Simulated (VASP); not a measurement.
# The band structure of CdSe, by element

CdSe, cubic, space group F4̄3m (No. 216); a = 5.972 Å. Computed with LDA in VASP (7 × 7 × 7 k-points). The size of the dots shows how much of each state lies on each element, as shares of the weight projected on atoms.

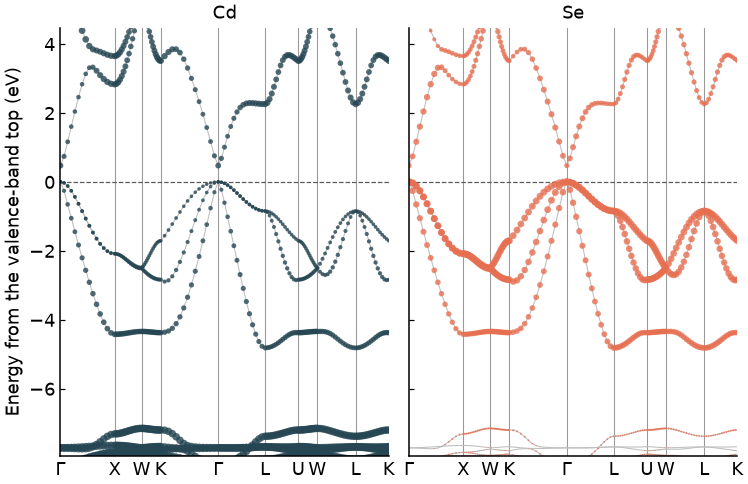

At the valence-band top, at Γ, 80 % of the weight lies on Se and 20 % on Cd. At the conduction-band bottom, at Γ, 56 % of the weight lies on Cd and 44 % on Se. Both band edges lie at Γ on this path. The smallest gap on the path, 0.47 eV, is a vertical one to within 0.01 eV. Gaps from LDA tend to fall short of measured ones, often by a third or more. The run leaves out spin–orbit coupling, which splits some of these bands by up to a few tenths of an eV.

Run time: 46 s on 2 MPI ranks of AMD EPYC 7R43 (Zen 3), shared host (VASP, SCF and bands, LDA, CdSe, 2 atoms, k-mesh 7×7×7, cutoff 400 eV).
